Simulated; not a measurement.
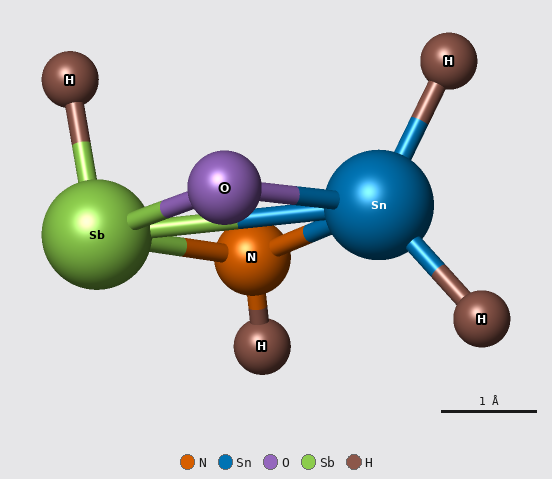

*The starting structure (ball-and-stick view, seen at a tilt). Sticks mark near contacts.*

# Molecular dynamics of SnSbNH4O (part 1 of 2)

- system: SnSbNH4O
- method: RKS r2SCAN-d3bjatm/def2-SVP

The geometry comes from this level: PBE0-D4/def2-TZVP.

**Input file**
```yaml
crystal:
  periodic: [false, false, false]
  atoms:
    - {symbol: N, position_ang: [-1.026109, -0.071038, -0.679614]}
    - {symbol: Sn, position_ang: [0.585832, 0.966366, 0.047484]}
    - {symbol: O, position_ang: [1.241640, -0.827838, 0.599642]}
    - {symbol: Sb, position_ang: [-0.296691, -1.891602, -0.050821]}
    - {symbol: H, position_ang: [-1.188193, -0.012131, -1.678896]}
    - {symbol: H, position_ang: [0.233167, 1.937683, 1.404009]}
    - {symbol: H, position_ang: [1.593694, 1.735418, -1.098970]}
    - {symbol: H, position_ang: [-1.143332, -1.836859, 1.457177]}
basis:
  gaussian: {orbitals: def2-SVP}
hamiltonian: {xc: {name: r2SCAN}, dispersion: d3bjatm}
md: {timestep: 1 fs, n_steps: 50, ensemble: nvt_nose_hoover, temperature: 500, initial_velocities: maxwell_boltzmann, seed: 561}
```

Hardware: 4 threads of Arm Neoverse V1, 23 GiB of memory available, shared host.

Run as:
```bash
dft run in.yaml --threads 4 --pin off --events-out ev --progress --plain --max-ram 10444MiB
```

**Log**
```
Functional definition: r2SCAN
  name "r2SCAN"
  cite "Furness, Kaplan, Ning, Perdew & Sun, J. Phys. Chem. Lett. 11, 8208 (2020) doi:10.1021/acs.jpclett.0c02405"
  cite "Furness, Kaplan, Ning, Perdew & Sun, J. Phys. Chem. Lett. 11, 9248 (2020) doi:10.1021/acs.jpclett.0c03077"
  parent r2scan
  parameter k0 = 0.174
  parameter k1 = 0.065
  parameter a1 = 4.9479
  exchange = r2scan_x(k0 = k0, k1 = k1, a1 = a1)
  correlation = r2scan_c
1154 factors; their error is unknown
mean field evaluation 1: about -15956.5506 eV, gradient 8.2e1 eV
mean field evaluation 2: about -15790.6268 eV, gradient 2.2e2 eV
mean field evaluation 4: about -15965.7904 eV, gradient 4.6e1 eV
mean field evaluation 8: about -15970.3174 eV, gradient 2.1e-1 eV
mean field evaluation 16: about -15970.3012 eV, gradient 1.9e-4 eV
mean field -15970.30120436 eV, -586.8977442013 hartree, gradient 1.2e-5 eV, S^2 0.000000; 0 other end points of the search recorded, 0 dependent functions left out
the calculation of the forces begins
reference -15970.30121617 eV, -586.8977446354 hartree; 32, 32 occupied and 68, 68 virtual orbitals, 1154 factors
md step     0: t =     0.00 fs  T =   500.0 K  F+E_penalty+E_count = -15970.35789084 eV  E_kin = 0.387780 eV  conserved = -15969.97011084 eV  (29 SCF iters)
these checks for a lower state are left out or cut short: starts, cluster_reference, orbital_swaps, neighbouring_geometries, increment
1154 factors; their error is unknown
mean field -15970.22438330 eV, -586.8949210794 hartree, gradient 1.4e-5 eV, S^2 0.000000; 0 other end points of the search recorded, 0 dependent functions left out
the calculation of the forces begins
reference -15970.22439510 eV, -586.8949215129 hartree; 32, 32 occupied and 68, 68 virtual orbitals, 1154 factors
md step     1: t =     1.00 fs  T =   411.0 K  F+E_penalty+E_count = -15970.28106771 eV  E_kin = 0.318742 eV  conserved = -15969.96232747 eV  (30 SCF iters)
[... from here on the SCF iterations and repeated set-up lines of each step are left out, up to the last step ...]
md step     2: t =     2.00 fs  T =   325.7 K  F+E_penalty+E_count = -15970.20487487 eV  E_kin = 0.252572 eV  conserved = -15969.95231542 eV  (31 SCF iters)
md step     3: t =     3.00 fs  T =   377.7 K  F+E_penalty+E_count = -15970.25632699 eV  E_kin = 0.292948 eV  conserved = -15969.96341942 eV  (31 SCF iters)
md step     4: t =     4.00 fs  T =   423.1 K  F+E_penalty+E_count = -15970.29565816 eV  E_kin = 0.328141 eV  conserved = -15969.96760545 eV  (31 SCF iters)
md step     5: t =     5.00 fs  T =   366.5 K  F+E_penalty+E_count = -15970.24527253 eV  E_kin = 0.284233 eV  conserved = -15969.96118469 eV  (31 SCF iters)
md step     6: t =     6.00 fs  T =   296.2 K  F+E_penalty+E_count = -15970.18579933 eV  E_kin = 0.229722 eV  conserved = -15969.95628408 eV  (31 SCF iters)
md step     7: t =     7.00 fs  T =   304.4 K  F+E_penalty+E_count = -15970.19197951 eV  E_kin = 0.236050 eV  conserved = -15969.95621152 eV  (31 SCF iters)
md step     8: t =     8.00 fs  T =   393.0 K  F+E_penalty+E_count = -15970.26522727 eV  E_kin = 0.304757 eV  conserved = -15969.96085918 eV  (31 SCF iters)
md step     9: t =     9.00 fs  T =   471.4 K  F+E_penalty+E_count = -15970.33300955 eV  E_kin = 0.365561 eV  conserved = -15969.96798402 eV  (31 SCF iters)
md step    10: t =    10.00 fs  T =   427.2 K  F+E_penalty+E_count = -15970.29804109 eV  E_kin = 0.331353 eV  conserved = -15969.96738291 eV  (30 SCF iters)
md step    11: t =    11.00 fs  T =   305.6 K  F+E_penalty+E_count = -15970.19059725 eV  E_kin = 0.237005 eV  conserved = -15969.95442533 eV  (31 SCF iters)
md step    12: t =    12.00 fs  T =   294.8 K  F+E_penalty+E_count = -15970.18486464 eV  E_kin = 0.228602 eV  conserved = -15969.95722643 eV  (31 SCF iters)
md step    13: t =    13.00 fs  T =   364.6 K  F+E_penalty+E_count = -15970.24891879 eV  E_kin = 0.282807 eV  conserved = -15969.96724044 eV  (31 SCF iters)
md step    14: t =    14.00 fs  T =   357.1 K  F+E_penalty+E_count = -15970.23968424 eV  E_kin = 0.276956 eV  conserved = -15969.96405279 eV  (31 SCF iters)
md step    15: t =    15.00 fs  T =   290.9 K  F+E_penalty+E_count = -15970.18232395 eV  E_kin = 0.225646 eV  conserved = -15969.95819320 eV  (31 SCF iters)
md step    16: t =    16.00 fs  T =   265.3 K  F+E_penalty+E_count = -15970.16041298 eV  E_kin = 0.205750 eV  conserved = -15969.95635978 eV  (31 SCF iters)
md step    17: t =    17.00 fs  T =   318.2 K  F+E_penalty+E_count = -15970.20363457 eV  E_kin = 0.246747 eV  conserved = -15969.95879684 eV  (31 SCF iters)
md step    18: t =    18.00 fs  T =   400.5 K  F+E_penalty+E_count = -15970.27311572 eV  E_kin = 0.310618 eV  conserved = -15969.96468860 eV  (30 SCF iters)
md step    19: t =    19.00 fs  T =   405.3 K  F+E_penalty+E_count = -15970.28081813 eV  E_kin = 0.314299 eV  conserved = -15969.96903918 eV  (31 SCF iters)
md step    20: t =    20.00 fs  T =   286.7 K  F+E_penalty+E_count = -15970.18015729 eV  E_kin = 0.222344 eV  conserved = -15969.96062740 eV  (31 SCF iters)
md step    21: t =    21.00 fs  T =   197.8 K  F+E_penalty+E_count = -15970.10214927 eV  E_kin = 0.153425 eV  conserved = -15969.95176036 eV  (31 SCF iters)
md step    22: t =    22.00 fs  T =   259.0 K  F+E_penalty+E_count = -15970.16024971 eV  E_kin = 0.200858 eV  conserved = -15969.96265857 eV  (31 SCF iters)
md step    23: t =    23.00 fs  T =   324.2 K  F+E_penalty+E_count = -15970.21489683 eV  E_kin = 0.251399 eV  conserved = -15969.96708227 eV  (31 SCF iters)
md step    24: t =    24.00 fs  T =   293.2 K  F+E_penalty+E_count = -15970.18502191 eV  E_kin = 0.227374 eV  conserved = -15969.96158619 eV  (31 SCF iters)
md step    25: t =    25.00 fs  T =   238.3 K  F+E_penalty+E_count = -15970.13768772 eV  E_kin = 0.184799 eV  conserved = -15969.95715015 eV  (31 SCF iters)
md step    26: t =    26.00 fs  T =   242.2 K  F+E_penalty+E_count = -15970.14010687 eV  E_kin = 0.187813 eV  conserved = -15969.95686703 eV  (31 SCF iters)
md step    27: t =    27.00 fs  T =   311.4 K  F+E_penalty+E_count = -15970.19723983 eV  E_kin = 0.241536 eV  conserved = -15969.96065849 eV  (31 SCF iters)
md step    28: t =    28.00 fs  T =   371.9 K  F+E_penalty+E_count = -15970.24986277 eV  E_kin = 0.288409 eV  conserved = -15969.96690090 eV  (31 SCF iters)
md step    29: t =    29.00 fs  T =   323.0 K  F+E_penalty+E_count = -15970.21175197 eV  E_kin = 0.250510 eV  conserved = -15969.96720631 eV  (31 SCF iters)
md step    30: t =    30.00 fs  T =   195.7 K  F+E_penalty+E_count = -15970.10011976 eV  E_kin = 0.151806 eV  conserved = -15969.95467920 eV  (31 SCF iters)
md step    31: t =    31.00 fs  T =   182.2 K  F+E_penalty+E_count = -15970.08886457 eV  E_kin = 0.141292 eV  conserved = -15969.95424849 eV  (31 SCF iters)
md step    32: t =    32.00 fs  T =   291.1 K  F+E_penalty+E_count = -15970.18478890 eV  E_kin = 0.225767 eV  conserved = -15969.96611196 eV  (31 SCF iters)
md step    33: t =    33.00 fs  T =   342.5 K  F+E_penalty+E_count = -15970.22378881 eV  E_kin = 0.265606 eV  conserved = -15969.96584916 eV  (31 SCF iters)
md step    34: t =    34.00 fs  T =   304.0 K  F+E_penalty+E_count = -15970.18774787 eV  E_kin = 0.235775 eV  conserved = -15969.96024532 eV  (31 SCF iters)
md step    35: t =    35.00 fs  T =   264.0 K  F+E_penalty+E_count = -15970.15307861 eV  E_kin = 0.204761 eV  conserved = -15969.95714132 eV  (31 SCF iters)
md step    36: t =    36.00 fs  T =   283.4 K  F+E_penalty+E_count = -15970.16822071 eV  E_kin = 0.219788 eV  conserved = -15969.95780958 eV  (30 SCF iters)
md step    37: t =    37.00 fs  T =   347.6 K  F+E_penalty+E_count = -15970.22182370 eV  E_kin = 0.269579 eV  conserved = -15969.96228191 eV  (31 SCF iters)
md step    38: t =    38.00 fs  T =   372.2 K  F+E_penalty+E_count = -15970.24545604 eV  E_kin = 0.288685 eV  conserved = -15969.96758194 eV  (30 SCF iters)
md step    39: t =    39.00 fs  T =   287.7 K  F+E_penalty+E_count = -15970.17435970 eV  E_kin = 0.223145 eV  conserved = -15969.96275129 eV  (31 SCF iters)
md step    40: t =    40.00 fs  T =   201.8 K  F+E_penalty+E_count = -15970.09556981 eV  E_kin = 0.156488 eV  conserved = -15969.95117468 eV  (31 SCF iters)
md step    41: t =    41.00 fs  T =   272.1 K  F+E_penalty+E_count = -15970.15821501 eV  E_kin = 0.211063 eV  conserved = -15969.95980744 eV  (31 SCF iters)
md step    42: t =    42.00 fs  T =   384.8 K  F+E_penalty+E_count = -15970.25322732 eV  E_kin = 0.298458 eV  conserved = -15969.96822991 eV  (31 SCF iters)
md step    43: t =    43.00 fs  T =   386.6 K  F+E_penalty+E_count = -15970.24933116 eV  E_kin = 0.299827 eV  conserved = -15969.96392765 eV  (30 SCF iters)
md step    44: t =    44.00 fs  T =   319.8 K  F+E_penalty+E_count = -15970.19115504 eV  E_kin = 0.248017 eV  conserved = -15969.95846099 eV  (31 SCF iters)
md step    45: t =    45.00 fs  T =   282.5 K  F+E_penalty+E_count = -15970.15968419 eV  E_kin = 0.219059 eV  conserved = -15969.95673370 eV  (30 SCF iters)
md step    46: t =    46.00 fs  T =   310.7 K  F+E_penalty+E_count = -15970.18312812 eV  E_kin = 0.240975 eV  conserved = -15969.95905884 eV  (30 SCF iters)
md step    47: t =    47.00 fs  T =   358.0 K  F+E_penalty+E_count = -15970.22460387 eV  E_kin = 0.277674 eV  conserved = -15969.96475764 eV  (30 SCF iters)
md step    48: t =    48.00 fs  T =   327.4 K  F+E_penalty+E_count = -15970.20238679 eV  E_kin = 0.253886 eV  conserved = -15969.96729211 eV  (30 SCF iters)
md step    49: t =    49.00 fs  T =   211.4 K  F+E_penalty+E_count = -15970.10054387 eV  E_kin = 0.163973 eV  conserved = -15969.95613845 eV  (31 SCF iters)
these checks for a lower state are left out or cut short: starts, cluster_reference, orbital_swaps, neighbouring_geometries, increment
1154 factors; their error is unknown
mean field -15970.02273772 eV, -586.8875107409 hartree, gradient 7.0e-6 eV, S^2 0.000000; 0 other end points of the search recorded, 0 dependent functions left out
the calculation of the forces begins
reference -15970.02274982 eV, -586.8875111856 hartree; 32, 32 occupied and 68, 68 virtual orbitals, 1154 factors
1154 factors; their error is unknown
mean field evaluation 416: about -15969.3543 eV, gradient 1.6e1 eV
mean field -15970.02273772 eV, -586.8875107409 hartree, gradient 7.8e-6 eV, S^2 0.000000; 1 other end points of the search recorded, 0 dependent functions left out
the calculation of the forces begins
reference -15970.02274982 eV, -586.8875111856 hartree; 32, 32 occupied and 68, 68 virtual orbitals, 1154 factors
md step    50: t =    50.00 fs  T =   189.1 K  F+E_penalty+E_count = -15970.07890317 eV  E_kin = 0.146675 eV  conserved = -15969.95239245 eV  (30 SCF iters)
```

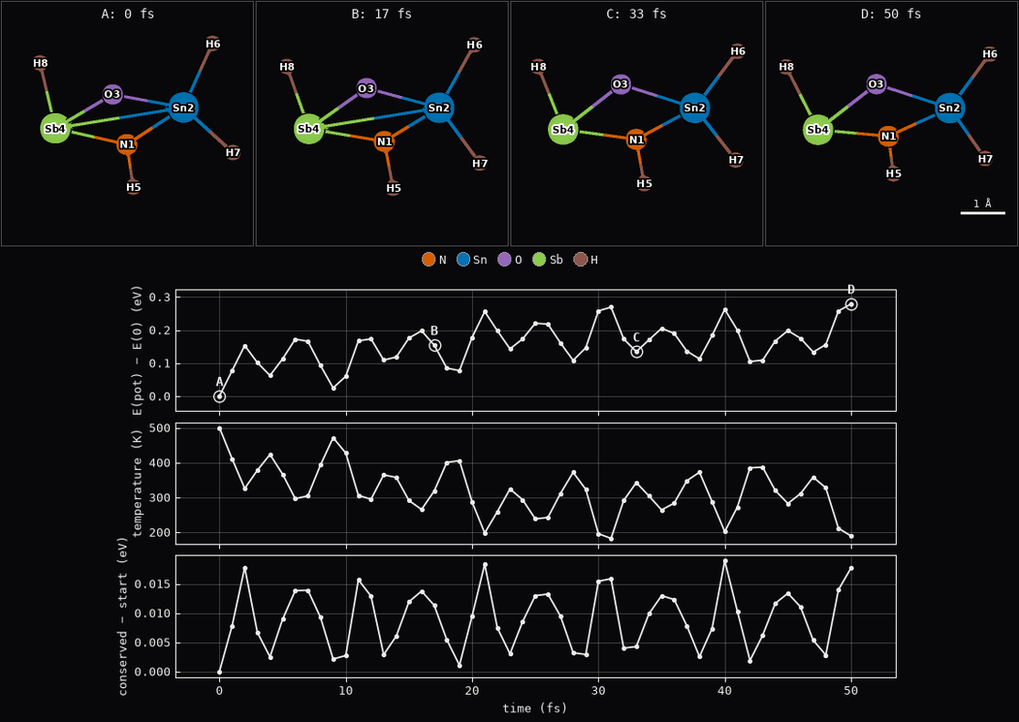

*Frames of the molecular dynamics (ball-and-stick, seen at a tilt) above the curves, on which the letters mark them.*

The trajectory kept here has 51 frames over 50 fs. The temperature starts at 500 K, ranges from 182 to 500 K and averages 292 K over the second half. The potential energy ends 0.279 eV above its first value. The conserved quantity stays within 0.019 eV. After an unweighted best fit of the last frame on the first, the root-mean-square displacement is 0.29 Å, and H8 has moved furthest (0.48 Å).

```
Total energy: -15970.07891527 eV, -586.8895752277 hartree
Atom 0 at    -1.142010    -0.082047    -0.457221 Å, force     1.632307     0.260241     2.923838 eV/Å
Atom 1 at     0.621648     1.008110     0.026546 Å, force    -0.902234    -1.196140    -0.661527 eV/Å
Atom 2 at     1.064239    -0.764124     0.802822 Å, force     0.860035    -0.427657     0.420729 eV/Å
Atom 3 at    -0.293635    -1.935375    -0.082168 Å, force    -0.353952    -0.131847     0.752531 eV/Å
Atom 4 at    -1.505431     0.015026    -1.335347 Å, force    -1.541437     0.455255    -3.431084 eV/Å
Atom 5 at     0.329746     2.183378     1.134166 Å, force    -0.109843     0.815053     0.755305 eV/Å
Atom 6 at     1.713791     1.404015    -1.215284 Å, force     0.124419     0.131033    -0.224791 eV/Å
Atom 7 at    -1.203690    -2.265252     1.436909 Å, force     0.290705     0.094063    -0.535002 eV/Å
Dipole moment:    -0.011299     0.263869    -0.475989 e Å
```

**Trajectory as extended XYZ (Å, eV, eV/Å), 25 of the 51 frames kept, from step=0 to step=50**
```
8
Properties=species:S:1:pos:R:3:forces:R:3 step=0 time_fs=0.0 energy=-15970.35789 temperature=500.0
N    -1.0261   -0.0710   -0.6796   -0.4335   0.2535   0.0145
Sn    0.5858    0.9664    0.0475    0.1580   0.7814   0.0361
O     1.2416   -0.8278    0.5996    0.8094  -0.0932   0.3917
Sb   -0.2967   -1.8916   -0.0508   -0.3985  -1.1158  -0.1866
H    -1.1882   -0.0121   -1.6789   -0.1055   0.0327  -0.4029
H     0.2332    1.9377    1.4040   -0.0314   0.0800   0.1086
H     1.5937    1.7354   -1.0990    0.0842   0.0670  -0.1024
H    -1.1433   -1.8369    1.4572   -0.0827  -0.0055   0.1409
8
Properties=species:S:1:pos:R:3:forces:R:3 step=2 time_fs=2.0 energy=-15970.20487 temperature=325.7
N    -1.0296   -0.0567   -0.6731    0.0961  -0.2105   3.5198
Sn    0.5861    0.9675    0.0457    0.1719   1.1795   0.5427
O     1.2364   -0.8272    0.6134    0.7639  -0.0713   0.3787
Sb   -0.2961   -1.8945   -0.0518   -0.2187  -0.8905  -0.6398
H    -1.1588    0.0036   -1.6137   -0.6534   0.2457  -3.9002
H     0.2501    1.9735    1.4545    0.1285  -0.3073  -0.4980
H     1.5745    1.7094   -1.1542    0.0048   0.0326   0.0651
H    -1.1409   -1.8628    1.4201   -0.2930   0.0218   0.5318
8
Properties=species:S:1:pos:R:3:forces:R:3 step=4 time_fs=4.0 energy=-15970.29566 temperature=423.1
N    -1.0331   -0.0429   -0.6587   -0.6231  -0.1475  -0.3597
Sn    0.5865    0.9691    0.0441    0.3664   1.4113   0.7623
O     1.2330   -0.8267    0.6281    0.6769  -0.0632   0.3426
Sb   -0.2956   -1.8976   -0.0530   -0.0931  -0.7131  -0.8086
H    -1.1509    0.0272   -1.6734   -0.0973  -0.0278  -0.0124
H     0.2717    1.9981    1.4867    0.1960  -0.4948  -0.8171
H     1.5556    1.6847   -1.2070   -0.0619   0.0002   0.2325
H    -1.1494   -1.8880    1.4027   -0.3640   0.0348   0.6605
8
Properties=species:S:1:pos:R:3:forces:R:3 step=6 time_fs=6.0 energy=-15970.18580 temperature=296.2
N    -1.0383   -0.0295   -0.6447   -1.0448  -0.1436  -2.9173
Sn    0.5869    0.9711    0.0427    0.5753   1.3975   0.7282
O     1.2312   -0.8264    0.6436    0.5417  -0.0641   0.2694
Sb   -0.2952   -1.9010   -0.0545   -0.1540  -0.5024  -0.5872
H    -1.1478    0.0501   -1.7400    0.2004  -0.2364   2.5839
H     0.3006    2.0042    1.4883    0.1858  -0.4814  -0.8364
H     1.5344    1.6600   -1.2510   -0.0819  -0.0086   0.3391
H    -1.1713   -1.9119    1.4096   -0.2225   0.0390   0.4204
```

Cost: the run behind this (8 atoms in its input) needed 2 min on 4 threads of Arm Neoverse V1. The machine was shared with other jobs. The program was a development build.
